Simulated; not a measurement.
**GaAs: field-gradient calculation**

GaAs (F-43m, 2 atoms in the cell), computed with DFT, r2SCAN, plane-wave PAW, default files, scalar-relativistic, frozen cores, no spin polarisation.

It belongs to a series of runs on one base structure; here: functional r2SCAN at the relaxed positions. Figures and captions count atoms from 1; the log counts them from 0 in places.

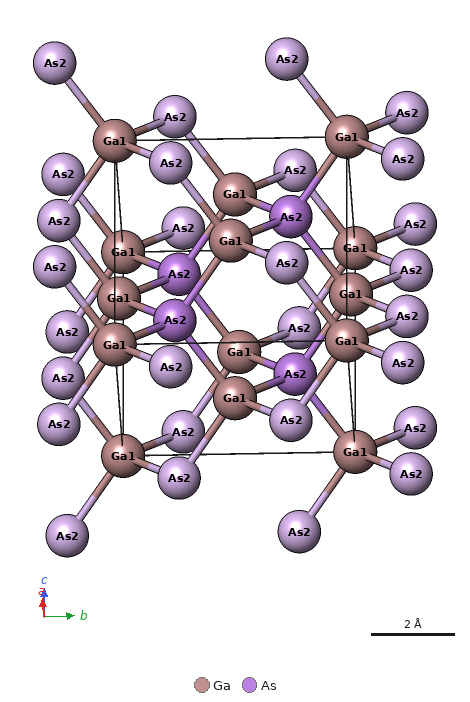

Figure 1. The structure (ball-and-stick view of the cell 4 times as large as that of the calculation, set on its symmetry axes, seen at an oblique angle; neighbours outside the cell are drawn fainter; atoms are numbered from 1 in the order of the input). Near neighbours in the crystal (not all of them lie inside the picture): Ga has 4 As at 2.45 Å; As has 4 Ga at 2.45 Å.

### Summary

- outcome: converged
- space group (tolerance 0.01 Å): F-43m (216)
- electrons treated: 28
- free energy: −8655.7593 eV
- Fermi energy: 8.451 eV
- gap on the k-point mesh: 1.01 eV
- pressure: 0.50 GPa
- field gradient V_zz (10²¹ V/m²): zero at all sites
- largest force (length of the vector), held atoms and coordinates included: under 0.001 eV/Å
- hardware: 1 thread of Intel Xeon @ 2.50GHz (Skylake/Cascade Lake), 189 GiB of memory available, shared host
- wall time: 44 s
- peak memory: 0.53 GiB

### Input file
```yaml
crystal:
  lattice:
    - [0.0, 2.82685, 2.82685]
    - [2.82685, 0.0, 2.82685]
    - [2.82685, 2.82685, 0.0]
  atoms:
    - { symbol: Ga, position: [0.0, 0.0, 0.0] }
    - { symbol: As, position: [0.25, 0.25, 0.25] }
kpoints:
  mp_grid: { grid: [13, 13, 13] }
scf:
  occupations: { method: fermi_dirac, width: 0.02 }
hamiltonian:
  xc: r2scan
  pseudopotentials: { kind: paw, frozen_core: stored }
output:
  forces: true
  stress: true
  populations: true
  efg: { quadrupole_moments_barn: { Ga: 0.107, As: 0.311 } }
  write_density: true
  write_potential: true
  elf: true
  volumetric_format: npy
```

Command:
```bash
dft run input.yaml --threads 1 --pin off --max-ram 3072MiB --backend cpu --events-out ev --progress --plain --runs-dir out
```

### The program's output
```
Engine: dft, x86_64-unknown-linux-gnu
Pseudopotentials: kind: paw
Pseudopotential: Ga, paw, valence charge 13, recommended cutoff 500 eV (meta_gga), Ga.paw
Pseudopotential: As, paw, valence charge 15, recommended cutoff 500 eV (meta_gga), As.paw
Functional definition: r2SCAN
  parameter k0 = 0.174
  parameter k1 = 0.065
  parameter a1 = 4.9479
  exchange = r2scan_x(k0 = k0, k1 = k1, a1 = a1)
  correlation = r2scan_c
Crystal: 2 atoms, lattice volume = 45.179 Å³
Basis set: ecut = 500 eV, 1139 PW (Γ), exchange–correlation on 120×120×120 points (64 copies of the dense FFT grid, shifted against one another)
Bands: 18, of which v1, the nominal top of the filled ones, is band 14 counted from 1 (13 counted from 0)
Symmetry: 24 space group operations
Space group: F-43m (ITA 216), of the structure as read, at distance tolerance 3.6e-5 Å
k-points: 84 of 2197 (time reversal used)
Non-local potential: Ga, projectors of the file, l = 0: 2, l = 1: 2, l = 2: 3, l = 3: 1
Non-local potential: As, projectors of the file, l = 0: 2, l = 1: 2, l = 2: 3, l = 3: 1
PAW form: soft (Blöchl's): semilocal exchange-correlation on the pseudo side does not see the compensation charge
PAW frozen core: Ga, as the file was generated: the input asks for it (`frozen_core: stored`)
PAW frozen core: As, as the file was generated: the input asks for it (`frozen_core: stored`)
PAW one-centre angular grid: Ga, 590 points (default); XC on 160 Gauss nodes
PAW one-centre angular grid: As, 590 points (default); XC on 160 Gauss nodes
Initial density: superposition of atomic densities (neutral atoms: chi_scale 0, normalization atom), corrected by the library's trained network
Initial wavefunctions: pseudopotential atomic-orbital guess
Functional: x = r2scan, c = r2scan; τ floored in thin density (d = 2e-4 eV/Å³)
SCF iter   1: F=—  HF=-8655.752719 eV  |F-HF|=—  |Δ(HF+E_count)|=         —  Δρ=8.47e-3  dr2=1.25e-2  dr2_τ=4.46e-3  ethr=1.77e-3  ⟨swp⟩=6.1  Hψ=7176  notcnv=0
preconditioner: auto → none  [insulator: Δε(μ)=0.944 eV  Ē_g=16.370 eV  σ=0.020 eV  W_gap=1.00  n_scr=14 (ndim 8)  ℏωp=23.4 eV  f_vac=0.090  D(μ)=0.00/eV (n_scr^D=0)  ε∞_Penn≈3.0]
SCF iter   2: F=—  HF=-8655.759575 eV  |F-HF|=—  |Δ(HF+E_count)|=   6.86e-3  Δρ=1.60e-3  dr2=1.37e-3  dr2_τ=4.58e-5  ethr=4.48e-5  ⟨swp⟩=3.0  Hψ=3966  notcnv=0
SCF iter   3: F=—  HF=-8655.759109 eV  |F-HF|=—  |Δ(HF+E_count)|=   4.66e-4  Δρ=1.53e-3  dr2=3.85e-4  dr2_τ=3.36e-6  ethr=4.88e-6  ⟨swp⟩=2.0  Hψ=2604  notcnv=0
SCF iter   4: F=—  HF=-8655.759296 eV  |F-HF|=—  |Δ(HF+E_count)|=   1.87e-4  Δρ=3.18e-4  dr2=2.93e-5  dr2_τ=5.59e-7  ethr=1.37e-6  ⟨swp⟩=2.9  Hψ=2779  notcnv=0
SCF iter   5: F=—  HF=-8655.759293 eV  |F-HF|=—  |Δ(HF+E_count)|=   3.42e-6  Δρ=4.02e-5  dr2=8.93e-7  dr2_τ=1.21e-8  ethr=1.05e-7  ⟨swp⟩=2.0  Hψ=2688  notcnv=0
SCF iter   6: F=-8655.759293 eV  HF=-8655.759293 eV  |F-HF|=1.21e-8  |Δ(HF+E_count)|=   2.71e-7  Δρ=8.65e-6  dr2=1.99e-8  dr2_τ=1.11e-9  ethr=3.57e-10  ⟨swp⟩=9.0  Hψ=11262  notcnv=0
SCF 1 converged in 6 iterations: F = -8655.759293 eV  dr2 = 1.99e-8
  greatest PAW one-centre occupation: 0.999 electrons in one spin orbital (limit 2), on the As atom at site 1 (counted from 0), in its partial waves of l = 2
SCF converged after 6 iterations
Free energy (F): -8655.759293 eV
Harris-Foulkes:  -8655.759293 eV  (|F-HF|=1.21e-8)
Internal energy: -8655.759293 eV  (E = F + TS)
E sigma→0 (E₀):  -8655.759293 eV
Fermi energy:    8.451072 eV
--- Per-component energies (eV) ---
  E_band       = -332.161607
  E_kinetic    = 218.566528
  E_local      = -3919.632000  (includes V_loc(G=0)·N_el)
  E_nonlocal   = -245.417419
  E_hartree    = 1977.628259
  E_xc         = -136.648488
  E_vxc        = -143.967334  (∫ρ·V_xc dr)
  E_paw        = -3851.528345  (= ΣΔE_a)
  E_vpaw       = -204.476289  (= ΣTr[D̂ρ^β])
  E_aug_tail   = -0.000041  (compensation charges beyond the density's cutoff)
  E_vtau       = 7.515884  (kinetic-family band-sum trace: ∫τ·v_τ [+ j·A + Jᵃ·Aᵃ] dr)
  E_ewald      = -2698.727786
  E_smearing   = -0.000000  (= −TS)
  E_closure    = 0.000000  (closes the sum)
  Σ components = -8655.759293   (vs F -8655.759293, Δ=0.00e0)
--- Forces (eV/Å), atoms counted from 1 ---
  atom   1  Ga     0.00000000     0.00000000     0.00000000
  atom   2  As    -0.00000000    -0.00000000    -0.00000000
  max |Σ_I F_I| component: 1.71e-16 eV/Å
--- Stress (GPa, compression-positive) ---
        0.501310      -0.000000      -0.000000
        0.000000       0.501310       0.000000
       -0.000000       0.000000       0.501310
  P = ⅓ Tr σ = 0.5013 GPa (5.013 kbar)
--- PAW observables at the nuclei: V_zz in 10²¹ V/m², potentials from the cell's mean, atoms counted from 1 ---
  atom   1  Ga V_zz =    +0.000000   η = 0.0000   by run symmetry: forbidden   C_q = +0.0000 MHz
            electrostatic potential = -4131.308036 V   contact ρ = none
  atom   2  As V_zz =    +0.000000   η = 0.0000   by run symmetry: forbidden   C_q = +0.0000 MHz
            electrostatic potential = -4515.147005 V   contact ρ = none
--- Band table (eV; the first three rows and the last of 84) ---
  k-point 0: bands = ["-27.9243", "-27.9243", "-27.9243", "-27.9118", "-27.9118", "-7.3215", "-7.3215", "-7.3215", "-7.2327", "-7.2327", "-5.2748", "7.9332", "7.9332", "7.9332", "8.9458", "11.9846", "11.9846", "11.9846"]
  k-point 1: bands = ["-27.9243", "-27.9243", "-27.9243", "-27.9118", "-27.9118", "-7.3276", "-7.3199", "-7.3199", "-7.2328", "-7.2328", "-5.2012", "6.9210", "7.8332", "7.8332", "9.6320", "12.1336", "12.1352", "12.1352"]
  k-point 2: bands = ["-27.9243", "-27.9241", "-27.9241", "-27.9118", "-27.9118", "-7.3437", "-7.3159", "-7.3159", "-7.2329", "-7.2329", "-4.9859", "5.4821", "7.5892", "7.5892", "9.9637", "12.4895", "12.4895", "12.8642"]
  k-point 83: bands = ["-27.9240", "-27.9235", "-27.9223", "-27.9120", "-27.9111", "-7.4302", "-7.2867", "-7.2739", "-7.2442", "-7.2285", "-2.6292", "1.1767", "4.2007", "4.6931", "12.6663", "12.9443", "13.7625", "14.9977"]
--- Löwdin populations: 2 sites ---
  site symbol       q [e]
     0     Ga     12.9077
     1     As     15.0485
  spilling = 0.001565 (of n_electrons = 28.000000)
```

### File populations.tsv
```
# site	symbol	l	j	q
# orbitals = lowdin
# n_electrons = 28.000000
# spilling = 0.001565
0	Ga	0_4S	-	1.093204
0	Ga	1_4P	-	1.826839
0	Ga	2_3D	-	9.987641
1	As	0_4S	-	1.446534
1	As	1_4P	-	3.605214
1	As	2_3D	-	9.996753
```

### File rho_z.tsv
```
# z_ang	rho[e/angstrom^3]
# format = dft-planar-average/11
# lattice	0.000000000	2.826850000	2.826850000
# lattice	2.826850000	0.000000000	2.826850000
# lattice	2.826850000	2.826850000	0.000000000
# sites	2
# site	31	0.000000000	0.000000000	0.000000000
# site	33	1.413425000	1.413425000	1.413425000
0.000000	1.409474e0
0.133259	1.324428e0
0.266518	1.094083e0
0.399777	9.131570e-1
0.533036	8.980156e-1
0.666295	1.035696e0
0.799554	1.227939e0
0.932813	1.352177e0
1.066072	1.322906e0
1.199331	1.136283e0
1.332590	8.639870e-1
1.465849	5.982873e-1
1.599108	3.973024e-1
1.732367	2.707441e-1
1.865626	1.993410e-1
1.998885	1.593933e-1
2.132144	1.348632e-1
2.265403	1.180021e-1
2.398662	1.063991e-1
2.531921	9.964825e-2
2.665180	9.770775e-2
2.798439	1.011761e-1
2.931698	1.114501e-1
3.064957	1.312112e-1
3.198216	1.662291e-1
3.331475	2.309435e-1
3.464734	3.561838e-1
3.597993	5.818873e-1
3.731252	9.104370e-1
3.864511	1.243283e0
```

### File v_z.tsv
```
# z_ang	v_es[eV]	v_tot[eV]
# format = dft-planar-average/11
# xc	r2scan
# density_cutoff_ev	2000
# datasets	Ga=:simpson_from_first_knot:soft	As=:simpson_from_first_knot:soft
# lattice	0.000000000	2.826850000	2.826850000
# lattice	2.826850000	0.000000000	2.826850000
# lattice	2.826850000	2.826850000	0.000000000
# sites	2
# site	31	0.000000000	0.000000000	0.000000000
# site	33	1.413425000	1.413425000	1.413425000
0.000000	2.506961e0	-9.080643e0
0.133259	1.821972e0	-1.014222e1
0.266518	1.498622e0	-1.072210e1
0.399777	1.624037e0	-1.075416e1
0.533036	2.158840e0	-1.025322e1
0.666295	2.986448e0	-9.340276e0
0.799554	3.962009e0	-8.204610e0
0.932813	4.925444e0	-6.978532e0
1.066072	5.708098e0	-5.825610e0
1.199331	6.188112e0	-4.937764e0
1.332590	6.395399e0	-4.300585e0
1.465849	6.511793e0	-3.694510e0
1.599108	6.722897e0	-2.927361e0
1.732367	7.160415e0	-1.917208e0
1.865626	7.869349e0	-6.772246e-1
1.998885	8.757715e0	6.801540e-1
2.132144	9.613392e0	1.915648e0
2.265403	1.022067e1	2.803888e0
2.398662	1.050725e1	3.294525e0
2.531921	1.053706e1	3.428302e0
2.665180	1.035562e1	3.264245e0
2.798439	9.940956e0	2.837731e0
2.931698	9.255991e0	2.052116e0
3.064957	8.362100e0	8.724149e-1
3.198216	7.401168e0	-5.705780e-1
3.331475	6.486578e0	-2.126085e0
3.464734	5.658740e0	-3.657492e0
3.597993	4.908907e0	-5.067608e0
3.731252	4.170572e0	-6.396437e0
3.864511	3.354227e0	-7.751924e0
```

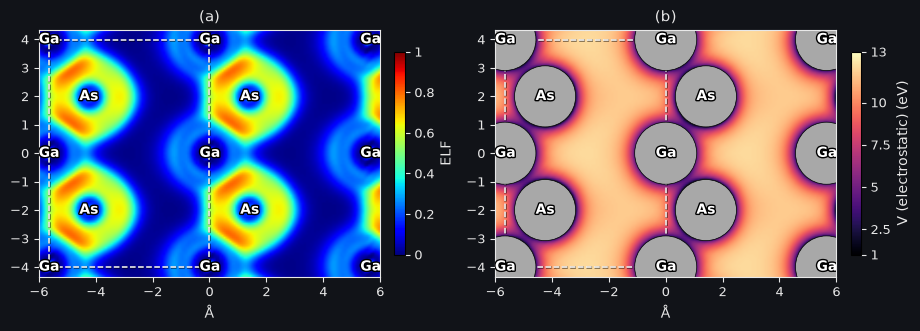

Figure 2. (a) ELF; (b) electrostatic potential energy of an electron on the (110) plane of the conventional cell. Grey discs, where drawn, cover atomic cores. The plane passes through Ga and As nuclei. Ga–As (2.45 Å): the ELF peaks at about 0.80 between the atoms, as expected for localised, shared-pair bonding. Outside the cores the potential energy rises away from the atoms and is highest about 2.4 Å from the nearest atoms; outside the discs it spans about 11 eV, and its zero is arbitrary. The fields are those of the smooth PAW valence density.

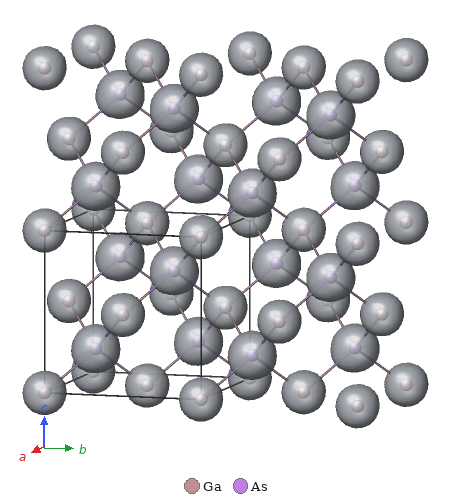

Figure 3. Isosurface of the valence charge density (pseudo) at 0.8 e/Å³ (grey), seen slightly off an axis. Sticks mark near contacts. The outline is the cell set on symmetry axes. At this value the density breaks into separate islands; it holds about 75 % of the electrons treated as valence (semicore included). It is pinched off along the Ga–As (2.45 Å) contacts. On the grid the lowest density along these lines, outside the cores, is 0.48 e/Å³ (Ga–As, 2.45 Å).

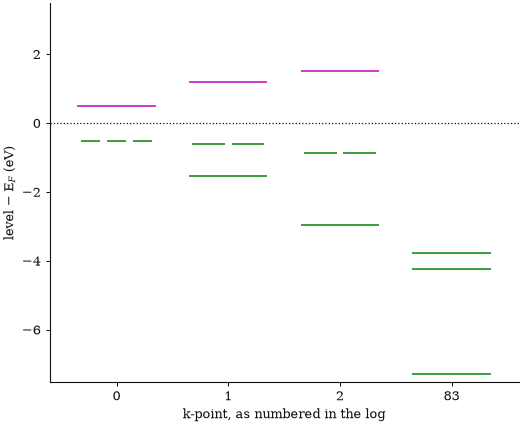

Figure 4. Kohn–Sham levels near the Fermi level (dotted) at the few k-points that the log prints; levels within 0.02 eV of each other stand side by side. Among these points the highest filled and lowest empty levels are 1.01 eV apart, which is the gap on the mesh.
